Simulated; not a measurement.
# Te_O in SrO (Fm-3m), charge −1

How does the lattice of SrO (Fm-3m) respond to Te_O at charge −1, and which states lie at the filling edge? The model is a cell of 24 host atoms with 1 O taken out and 1 Te put in.

Method: plane-wave PAW DFT, r2SCAN; relaxation and single points of a defect supercell at fixed charge in a uniform background.

**1. Set-up**

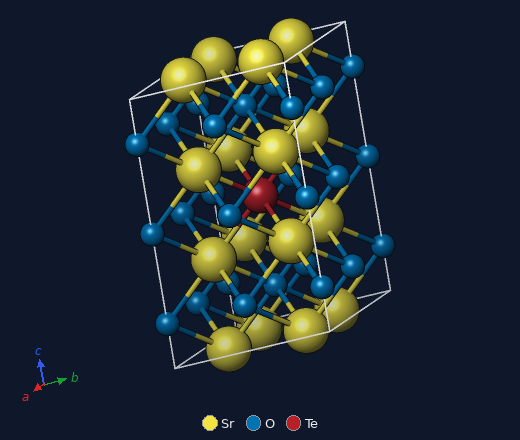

The starting structure, seen slightly off an axis (strontium yellow, oxygen blue, tellurium red). Some periodic images of atoms are drawn too.

The cell holds 24 atoms: 12 Sr, 11 O and 1 Te. Cell: a = 7.298 Å, b = 7.298 Å, c = 10.947 Å, α = 60.0°, β = 60.0°, γ = 60.0°. It derives from SrO (space group Fm-3m). Nearest the centre at fractional (0.500, 0.500, 0.667): Te24 at 0.00 Å, Sr15 at 2.58 Å, Sr11 at 2.58 Å, Sr21 at 2.58 Å, Sr5 at 2.58 Å, Sr17 at 2.58 Å, Sr9 at 2.58 Å, O14 at 3.65 Å. The cell carries charge −1.

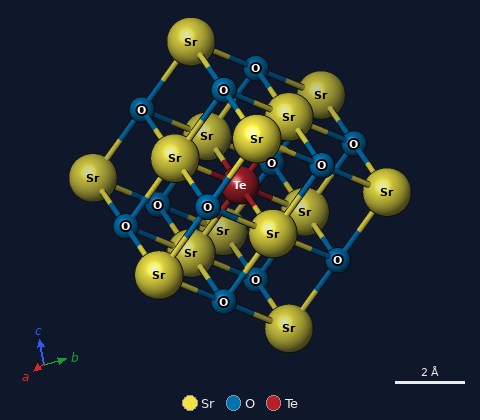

The atoms within 5 Å of the centre.

Known beforehand: the electronic dielectric constant, 3.86, and the static one, 21.43, computed on the host (DFPT, PBEsol, on the r2SCAN cell), and a cell off the functional's own equilibrium shifts the ionic part.

The cell's shortest repeat is 7.3 Å.

Spin is on, and the cell's moment is fixed at 1 μB.

**2. Relaxing the atoms, r2SCAN**

Random displacements of about 0.03 Å break the site symmetry at the start, so that the relaxation can reach a distorted minimum if there is one. Forces are taken at one point at (¼, ¼, ¼). The cell holds 1 electron more than the neutral one, with a uniform background that keeps it neutral on the whole. The electron count is odd, so at least one spin is unpaired; this run locks the moment at 1 μB.

Input file qm1_M1.relax/input.yaml:

```yaml
crystal:
  lattice:
    - [0.0, 5.16027195, 5.16027195]
    - [5.16027195, 0.0, 5.16027195]
    - [7.74040792, 7.74040792, 0.0]
  atoms:
    - { symbol: Sr, position: [0.25, 0.25, 0.16666667] }
    - { symbol: O, position: [0.0, 0.0, 0.0] }
    - { symbol: Sr, position: [0.25, 0.25, 0.5] }
    - { symbol: O, position: [0.0, 0.0, 0.33333333] }
    - { symbol: Sr, position: [0.25, 0.25, 0.83333333] }
    - { symbol: O, position: [0.0, 0.0, 0.66666667] }
    - { symbol: Sr, position: [0.25, 0.75, 0.16666667] }
    - { symbol: O, position: [0.0, 0.5, 0.0] }
    - { symbol: Sr, position: [0.25, 0.75, 0.5] }
    - { symbol: O, position: [0.0, 0.5, 0.33333333] }
    - { symbol: Sr, position: [0.25, 0.75, 0.83333333] }
    - { symbol: O, position: [0.0, 0.5, 0.66666667] }
    - { symbol: Sr, position: [0.75, 0.25, 0.16666667] }
    - { symbol: O, position: [0.5, 0.0, 0.0] }
    - { symbol: Sr, position: [0.75, 0.25, 0.5] }
    - { symbol: O, position: [0.5, 0.0, 0.33333333] }
    - { symbol: Sr, position: [0.75, 0.25, 0.83333333] }
    - { symbol: O, position: [0.5, 0.0, 0.66666667] }
    - { symbol: Sr, position: [0.75, 0.75, 0.16666667] }
    - { symbol: O, position: [0.5, 0.5, 0.0] }
    - { symbol: Sr, position: [0.75, 0.75, 0.5] }
    - { symbol: O, position: [0.5, 0.5, 0.33333333] }
    - { symbol: Sr, position: [0.75, 0.75, 0.83333333] }
    - { symbol: Te, position: [0.5, 0.5, 0.66666667] }
  host:
    repeats: [2, 2, 3]
    atoms:
      - { symbol: Sr, position: [0.5, 0.5, 0.5] }
      - { symbol: O, position: [0.0, 0.0, 0.0] }
total_charge: -1
basis:
  ecutwfc: 500
  xc_grid: 2
hamiltonian:
  xc: r2scan
  pseudopotentials: { kind: paw, paw: { folder: soft_1 } }
kpoints:
  mp_grid: { grid: [1, 1, 1], shift: [0.25, 0.25, 0.25] }
magnetization:
  spin_polarized: true
  initial_magnetization: 1
  spin_locking: { lock_magnetization: hard }
scf:
  occupations: { method: fixed }
  max_iter: 100
output:
  forces: true
  charged_corrections:
    epsilon: 3.86
    static_epsilon: 21.43
    defect_position: [0.5, 0.5, 0.666667]
relax:
  f_tol: 0.01
  max_steps: 80
  random_displacement: { amplitude: 0.03, seed: 3782 }
checkpoint:
  write: "../qm1_M1.relax.run"
  compress: false
  write_wavefunctions: true
  write_every: 100000
```

Started as:

```
dft run input.yaml --threads 8 --pin off --max-ram 15073MiB --backend cpu --events-out ev --progress --plain --runs-dir out
```

Numbers of over 12 decimals in the logs are rounded to 6 here.

Output:

```text
[... repeated set-up lines and file paths are left out, and long positions are rounded to six places ...]
Warning: This run holds its total moment fixed (magnetization.spin_locking.lock_magnetization: hard) and mixes its density by anderson or broyden (scf.mixing.algorithm, typed or taken by auto). [...]
Engine: dft, aarch64-unknown-linux-gnu
Pseudopotentials: kind: paw
Pseudopotential: Sr, paw, valence charge 10, recommended cutoff 500 eV (meta_gga), soft_1/Sr.paw
Pseudopotential: O, paw, valence charge 6, recommended cutoff 500 eV (meta_gga), soft_1/O.paw
Pseudopotential: Te, paw, valence charge 16, recommended cutoff 500 eV (meta_gga), soft_1/Te.paw
Functional definition: r2SCAN
  parameter k0 = 0.174
  parameter k1 = 0.065
  parameter a1 = 4.9479
  exchange = r2scan_x(k0 = k0, k1 = k1, a1 = a1)
  correlation = r2scan_c
Crystal: 24 atoms, lattice volume = 412.229 Å³
Basis set: ecut = 500 eV, 10419 PW (Γ), exchange–correlation on 108×108×160 points (8 copies of the dense FFT grid, shifted against one another)
Bands: 126, of which v1, the nominal top of the filled ones, is band 102 counted from 1 (101 counted from 0)
Symmetry: 1 space group operations
k-points: 1
Non-local potential: Sr, projectors of the file, l = 0: 3, l = 1: 2, l = 2: 2
Non-local potential: O, projectors of the file, l = 0: 2, l = 1: 2, l = 2: 1
Non-local potential: Te, projectors of the file, l = 0: 2, l = 1: 2, l = 2: 2, l = 3: 1
PAW form: soft (Blöchl's): semilocal exchange-correlation on the pseudo side does not see the compensation charge
PAW frozen core: Sr, regenerated for the run's functional (the file was generated under x = pbe(κ = 0.804, μ = 0.219515), c = pbe(β = 0.066725))
PAW frozen core: O, regenerated for the run's functional (the file was generated under x = pbe(κ = 0.804, μ = 0.219515), c = pbe(β = 0.066725))
PAW frozen core: Te, regenerated for the run's functional (the file was generated under x = pbe(κ = 0.804, μ = 0.219515), c = pbe(β = 0.066725))
PAW one-centre angular grid: Sr, 302 points (default); XC on 160 Gauss nodes
PAW one-centre angular grid: O, 302 points (default); XC on 160 Gauss nodes
PAW one-centre angular grid: Te, 590 points (default); XC on 160 Gauss nodes
Initial density: superposition of atomic densities (chi_scale 0.1, normalization cell, long waves kept (reshape's long-wave potential 0.30 eV rms))
Starting moments: Σ|m| = 1 μB on 24 of 24 sites
Initial wavefunctions: pseudopotential atomic-orbital guess
Functional: x = r2scan, c = r2scan; τ floored in thin density (d = 2e-4 eV/Å³)
SCF iter   1: F=—  HF=-55933.345562 eV  |F-HF|=—  |Δ(HF+E_count)|=         —  Δρ=4.81e-2 (↑4.81e-2 ↓4.65e-2)  dr2=3.80e1  dr2_τ=3.07e-1  dr2_m=2.85e-2  M=1.000 μB ∫|m|=1.023 μB  β_m=1.20  ethr=3.10e-3  ⟨swp⟩=9.0  Hψ=1026  notcnv=0  defer=44
preconditioner: auto → Resta (q_TF=auto, 2.424 Å⁻¹)  ε∞=3.3  [insulator: Δε(μ)=0.574 eV  Ē_g=15.847 eV  n_scr=88 (ndim 8)  ℏωp=23.8 eV  f_vac=0.000  ε∞_Penn≈3.3]
spin=Collinear: Resta preconditioning applied to the charge; magnetization (m = ρ↑ − ρ↓) channel mixes plain (no charge-response kernel on spin).
SCF iter   2: F=—  HF=-55929.037809 eV  |F-HF|=—  |Δ(HF+E_count)|=    4.31e0  Δρ=1.50e-2 (↑1.50e-2 ↓1.50e-2)  dr2=5.22e0  dr2_τ=1.33e-1  dr2_m=2.06e-3  M=1.000 μB ∫|m|=1.143 μB  β_m=1.20  ethr=3.10e-3  ⟨swp⟩=6.0  Hψ=565  notcnv=0  defer=44  κ⁻¹=1.0e0(r=1)
SCF iter   3: F=—  HF=-55929.082095 eV  |F-HF|=—  |Δ(HF+E_count)|=   4.43e-2  Δρ=9.81e-3 (↑9.77e-3 ↓9.81e-3)  dr2=2.35e0  dr2_τ=1.43e-2  dr2_m=2.01e-4  M=1.000 μB ∫|m|=1.152 μB  β_m=1.20  ethr=2.57e-3  ⟨swp⟩=4.0  Hψ=290  notcnv=0  defer=44  κ⁻¹=2.2e-2(r=2)
SCF iter   4: F=—  HF=-55929.654279 eV  |F-HF|=—  |Δ(HF+E_count)|=   5.72e-1  Δρ=4.16e-3 (↑4.07e-3 ↓4.16e-3)  dr2=3.32e-1  dr2_τ=2.30e-3  dr2_m=3.37e-4  M=1.000 μB ∫|m|=1.142 μB  β_m=1.20  ethr=1.16e-3  ⟨swp⟩=5.0  Hψ=360  notcnv=0  defer=45  κ⁻¹=6.1e-3(r=3)
SCF iter   5: F=—  HF=-55929.709998 eV  |F-HF|=—  |Δ(HF+E_count)|=   5.57e-2  Δρ=2.22e-3 (↑2.22e-3 ↓2.22e-3)  dr2=8.09e-2  dr2_τ=7.58e-4  dr2_m=2.68e-5  M=1.000 μB ∫|m|=1.151 μB  β_m=1.20  ethr=1.63e-4  ⟨swp⟩=5.0  Hψ=454  notcnv=0  defer=45  κ⁻¹=4.4e-4(r=4)
SCF iter   6: F=—  HF=-55929.720660 eV  |F-HF|=—  |Δ(HF+E_count)|=   1.07e-2  Δρ=6.21e-4 (↑5.90e-4 ↓6.21e-4)  dr2=3.74e-3  dr2_τ=1.51e-4  dr2_m=7.57e-5  M=1.000 μB ∫|m|=1.158 μB  β_m=1.20  ethr=3.98e-5  ⟨swp⟩=4.5  Hψ=374  notcnv=0  defer=45  κ⁻¹=1.0e-4(r=5)
SCF iter   7: F=—  HF=-55929.721935 eV  |F-HF|=—  |Δ(HF+E_count)|=   1.27e-3  Δρ=3.77e-4 (↑3.74e-4 ↓3.77e-4)  dr2=1.57e-3  dr2_τ=2.69e-5  dr2_m=1.72e-6  M=1.000 μB ∫|m|=1.157 μB  β_m=1.20  ethr=1.84e-6  ⟨swp⟩=2.0  Hψ=368  notcnv=0  defer=45  κ⁻¹=1.7e-5(r=6)
SCF iter   8: F=—  HF=-55929.723137 eV  |F-HF|=—  |Δ(HF+E_count)|=   1.20e-3  Δρ=1.59e-4 (↑1.56e-4 ↓1.59e-4)  dr2=2.44e-4  dr2_τ=6.17e-6  dr2_m=5.12e-6  M=1.000 μB ∫|m|=1.155 μB  β_m=1.20  ethr=7.72e-7  ⟨swp⟩=3.5  Hψ=491  notcnv=0  defer=45  κ⁻¹=6.8e-6(r=7)
SCF iter   9: F=—  HF=-55929.723335 eV  |F-HF|=—  |Δ(HF+E_count)|=   1.98e-4  Δρ=5.54e-5 (↑5.39e-5 ↓5.54e-5)  dr2=2.41e-5  dr2_τ=6.85e-7  dr2_m=2.09e-7  M=1.000 μB ∫|m|=1.154 μB  β_m=1.20  ethr=1.20e-7  ⟨swp⟩=2.0  Hψ=383  notcnv=0  defer=45  κ⁻¹=6.2e-7(r=8)
SCF iter  10: F=—  HF=-55929.723349 eV  |F-HF|=—  |Δ(HF+E_count)|=   1.39e-5  Δρ=3.19e-5 (↑3.19e-5 ↓3.14e-5)  dr2=7.55e-6  dr2_τ=2.30e-7  dr2_m=4.43e-8  M=1.000 μB ∫|m|=1.154 μB  β_m=1.20  ethr=1.19e-8  ⟨swp⟩=2.0  Hψ=293  notcnv=0  defer=45  κ⁻¹=1.7e-6(r=8)
SCF iter  11: F=—  HF=-55929.723354 eV  |F-HF|=—  |Δ(HF+E_count)|=   5.73e-6  Δρ=8.73e-6 (↑8.73e-6 ↓8.19e-6)  dr2=5.97e-7  dr2_τ=2.08e-8  dr2_m=2.16e-8  M=1.000 μB ∫|m|=1.154 μB  β_m=1.20  ethr=1.23e-9  ⟨swp⟩=6.0  Hψ=912  notcnv=0  κ⁻¹=4.1e-7(r=8)
SCF iter  12: F=-55929.723355 eV  HF=-55929.723355 eV  |F-HF|=3.85e-8  |Δ(HF+E_count)|=   6.01e-7  Δρ=3.47e-6 (↑3.36e-6 ↓3.47e-6)  dr2=1.17e-7  dr2_τ=3.30e-9  dr2_m=1.19e-9  M=1.000 μB ∫|m|=1.154 μB  ethr=2.94e-10  ⟨swp⟩=5.0  Hψ=738  notcnv=0
SCF 1 converged in 12 iterations: F = -55929.723355 eV  dr2 = 1.17e-7
  greatest PAW one-centre occupation: 0.998 electrons in one spin orbital (limit 2), on the Te atom at site 23 (counted from 0), in its partial waves of l = 2
relax step   1: F+E_penalty+E_count = -55929.72335498 eV  Δ(F+E_penalty+E_count) = +0.000e0 eV  max|allowed force component| = 6.861e0 eV/Å  Δτ_max = 0.0000 Å  (12 SCF iters, dr2 threshold 2.50e-6 eV, accepted)
[... the SCF cycles and remarks between the steps are left out from here to the last step ...]
[...]
SCF iter   5: F=—  HF=-55934.728234 eV  |F-HF|=—  |Δ(HF+E_count)|=   2.87e-7  Δρ=7.88e-6 (↑7.78e-6 ↓7.88e-6)  dr2=7.14e-7  dr2_τ=1.19e-8  dr2_m=4.41e-10  M=1.000 μB ∫|m|=1.153 μB  β_m=1.20  ethr=1.13e-9  ⟨swp⟩=2.5  Hψ=394  notcnv=0  defer=45  κ⁻¹=1.9e-4(r=4)
SCF iter   6: F=—  HF=-55934.728234 eV  |F-HF|=—  |Δ(HF+E_count)|=   8.41e-8  Δρ=2.06e-6 (↑2.05e-6 ↓2.06e-6)  dr2=4.60e-8  dr2_τ=1.17e-9  dr2_m=5.75e-10  M=1.000 μB ∫|m|=1.153 μB  β_m=1.20  ethr=4.93e-11  ⟨swp⟩=4.0  Hψ=1126  notcnv=0  κ⁻¹=1.8e-5(r=5)
SCF iter   7: F=-55934.728234 eV  HF=-55934.728234 eV  |F-HF|=5.90e-9  |Δ(HF+E_count)|=   1.11e-8  Δρ=1.49e-6 (↑1.49e-6 ↓1.48e-6)  dr2=1.67e-8  dr2_τ=4.03e-10  dr2_m=1.26e-10  M=1.000 μB ∫|m|=1.153 μB  ethr=2.27e-11  ⟨swp⟩=3.5  Hψ=598  notcnv=0
SCF 6 converged in 7 iterations: F = -55934.728234 eV  dr2 = 1.67e-8
relax step   6: F+E_penalty+E_count = -55934.72823381 eV  Δ(F+E_penalty+E_count) = -2.356e-4 eV  max|allowed force component| = 6.554e-3 eV/Å  Δτ_max = 0.0052 Å  (7 SCF iters, accepted)
NSCF: frozen V_eff on 1 k-points
the band table was solved once a step of the walk had ended and its energy, with any forces and stress, was formed, with the checks that follow a solve (1548 applications of the Hamiltonian). They found nothing against the state; [...]
iter 1 solved again at ethr=8.22e-12 eV; its pass at ethr=3.10e-3 eV (dr2=1.67e-8 eV) is discarded
SCF iter   1: F=—  HF=-55934.728234 eV  |F-HF|=—  |Δ(HF+E_count)|=         —  Δρ=1.49e-6 (↑1.49e-6 ↓1.48e-6)  dr2=1.66e-8  dr2_τ=4.02e-10  dr2_m=1.26e-10  M=1.000 μB ∫|m|=1.153 μB  β_m=1.20  ethr=8.22e-12  ⟨swp⟩=1.0  Hψ=700  notcnv=0
SCF iter   2: F=-55934.728234 eV  HF=-55934.728234 eV  |F-HF|=4.41e-9  |Δ(HF+E_count)|=   2.86e-9  Δρ=1.09e-6 (↑1.09e-6 ↓1.09e-6)  dr2=9.54e-9  dr2_τ=2.28e-10  dr2_m=8.36e-12  M=1.000 μB ∫|m|=1.153 μB  ethr=8.20e-12  ⟨swp⟩=2.0  Hψ=463  notcnv=0
SCF 7 converged in 2 iterations: F = -55934.728234 eV  dr2 = 9.54e-9
NSCF: frozen V_eff on 1 k-points
the band table was solved once a step of the walk had ended and its energy, with any forces and stress, was formed, with the checks that follow a solve (1119 applications of the Hamiltonian). They found nothing against the state; [...]
SCF converged after 2 iterations
Stability not checked: this state was not tested for a lower state beside it, because the mixer in use, unlike msr1, does not test its closes by its own steps (another_mixer; see scf.mixing.algorithm and scf.lower_state_search)
Magnetization: 1.0000 μB (102.0000 up, 101.0000 down)
Absolute magnetization: 1.1486 μB (∫|ρ↑−ρ↓|, with the PAW one-centre terms)
Spin contamination: 0.0013 ħ² per cell (⟨S²⟩ above its minimum at these occupations)
Per-site moments (μB) at R_I (Å): [(0.013423, 1.040101), (-0.00155598, 1.008494), (0.014876, 1.049356), [... 21 left out ...]
Free energy (F): -55934.728234 eV
Harris-Foulkes:  -55934.728234 eV  (|F-HF|=4.41e-9)
Internal energy: -55934.728234 eV  (E = F + TS)
E sigma→0 (E₀):  -55934.728234 eV
Fermi energy:    11.967143 (↑ 11.967143, ↓ 8.882543) eV
--- Per-component energies (eV) ---
  E_band       = -951.323337
  E_kinetic    = 4916.691430
  E_local      = -11603.038394  (includes V_loc(G=0)·N_el)
  E_nonlocal   = 3431.935601
  E_hartree    = 3442.706831
  E_xc         = -2916.923717
  E_vxc        = -3339.743875  (∫ρ·V_xc dr)
  E_paw        = -39053.972195  (= ΣΔE_a)
  E_vpaw       = -1431.993564  (= ΣTr[D̂ρ^β])
  E_aug_tail   = 0.002995  (compensation charges beyond the density's cutoff)
  E_vtau       = 189.408611  (kinetic-family band-sum trace: ∫τ·v_τ [+ j·A + Jᵃ·Aᵃ] dr)
  E_ewald      = -14150.311871
  E_core_change = -1.818913  (= ΣΔE_core)
  E_smearing   = -0.000000  (= −TS)
  E_closure    = 0.000000  (closes the sum)
  E_deformation_potential = -19.451032  (in the stress; not in F)
  Σ components = -55934.728234   (vs F -55934.728234, Δ=0.00e0)
--- Forces (eV/Å), atoms counted from 1 ---
  atom   1  Sr     0.00151262     0.00134291     0.00167133
  atom   2  O      0.00011898     0.00048545    -0.00067444
  atom   3  Sr    -0.00057398     0.00187797     0.00304559
  atom   4  O      0.00010210    -0.00006720     0.00096357
  atom   5  Sr     0.00280074     0.00112315    -0.00388837
  atom   6  O     -0.00028638     0.00000893    -0.00002946
  atom   7  Sr     0.00148339    -0.00179058     0.00008740
  atom   8  O      0.00489813     0.00088105    -0.00007711
  atom   9  Sr     0.00334444     0.00673617    -0.00064726
  atom  10  O     -0.00418219    -0.00067349     0.00049496
  atom  11  Sr     0.00295113    -0.00225680    -0.00064731
  atom  12  O      0.00038222     0.00037500     0.00040687
  atom  13  Sr    -0.00155993     0.00196505     0.00049286
  atom  14  O     -0.00032265     0.00496741     0.00303414
  atom  15  Sr    -0.00274001     0.00253148     0.00143647
  atom  16  O      0.00065044    -0.00410241    -0.00283268
  atom  17  Sr    -0.00254545    -0.00623003     0.00083549
  atom  18  O      0.00059794     0.00010392    -0.00020046
  atom  19  Sr    -0.00080948    -0.00123507    -0.00149760
  atom  20  O     -0.00144514     0.00044261    -0.00060158
  atom  21  Sr    -0.00216934    -0.00022944     0.00350962
  atom  22  O      0.00201455    -0.00032678     0.00044338
  atom  23  Sr     0.00005142    -0.00205084    -0.00312620
  atom  24  Te     0.00068608     0.00058683     0.00082146
  max |Σ_I F_I| component: 4.96e-3 eV/Å
--- Charged-cell corrections in eV (Makov–Payne, q = -1.000 e, ε = 21.430) ---
  F (periodic)     = -55934.728234  (uncorrected; the corrections below are reported, never added to it)
  E_corr1          = +0.125821  (monopole, q²α_M/2εL)
  F Makov-Payne    = -55934.602413  (F + E_corr1; no measured alignment; for a localised charge, not one spread in a band: unchecked)
  no potential alignment in this run, which stands beside a crystal: run the host's input off dft write-host-input, and read the two finished runs by dft place-levels (neither reads a slab, a wire or a sheet, whose cell leaves a vacuum)
--- Band table (eV) ---
  k-point 0 ↑: bands = ["-26.2793", "-26.2669", "-26.2248", "-26.2060", [... 118 left out ...] "16.4236", "16.4447", "16.5204", "16.6890"]
  k-point 0 ↓: bands = ["-26.2792", "-26.2694", "-26.2247", "-26.2062", [... 118 left out ...] "16.4610", "16.5182", "16.5924", "16.7532"]
--- Relaxed structure (6 steps of the walk, 6 accepted, 0 SCFs on fresh bases) ---
  F+E_penalty+E_count = -55934.72823381 eV   max|allowed force component| = 6.554e-3 eV/Å
  atoms:
    - { symbol: Sr, position: [0.259809, 0.258960, 0.153935] }
    - { symbol: O, position: [-0.014375, -0.015323, 0.027096] }
    - { symbol: Sr, position: [0.248356, 0.247612, 0.506719] }
    - { symbol: O, position: [0.014894, 0.014059, 0.307797] }
    - { symbol: Sr, position: [0.222245, 0.221207, 0.857870] }
    - { symbol: O, position: [0.000269, -0.000620, 0.667450] }
    - { symbol: Sr, position: [0.260999, 0.738615, 0.167466] }
    - { symbol: O, position: [-0.010814, 0.504021, 0.005725] }
    - { symbol: Sr, position: [0.227755, 0.779525, 0.481878] }
    - { symbol: O, position: [0.011349, 0.494712, 0.329217] }
    - { symbol: Sr, position: [0.220290, 0.771828, 0.852936] }
    - { symbol: O, position: [0.000220, 0.499388, 0.667478] }
    - { symbol: Sr, position: [0.739528, 0.260125, 0.167430] }
    - { symbol: O, position: [0.504835, -0.011783, 0.005814] }
    - { symbol: Sr, position: [0.780264, 0.226871, 0.481978] }
    - { symbol: O, position: [0.495683, 0.010528, 0.329124] }
    - { symbol: Sr, position: [0.772748, 0.219247, 0.853018] }
    - { symbol: O, position: [0.500304, -0.000666, 0.667466] }
    - { symbol: Sr, position: [0.740730, 0.739770, 0.181017] }
    - { symbol: O, position: [0.503866, 0.503047, 0.001475] }
    - { symbol: Sr, position: [0.778256, 0.777518, 0.477074] }
    - { symbol: O, position: [0.496671, 0.495691, 0.333419] }
    - { symbol: Sr, position: [0.752176, 0.751143, 0.828236] }
    - { symbol: Te, position: [0.500242, 0.499353, 0.667443] }
```

Wall time 42 s (8 threads of Arm Neoverse V1, shared host); peak memory 1.3 GiB; 5 min of CPU time.

(Continued in part 2 of 2.)

[Logs are printed without paths, hosts, clocks, repeated set-up lines and the standing remarks that a program may print on its own settings, such as how far it seeks lower states.]

[Hosts, paths, dates, database ids (printed as entryN), source tags and the programs' standing remarks are cut or masked in the printed files.]

[A defect's name tells the site on which it was built; relaxed atoms can leave that site.]

[For some hosts the program warned that the k-mesh of the response run may be too coarse for force constants and the static dielectric constant; such warnings are not shown here.]
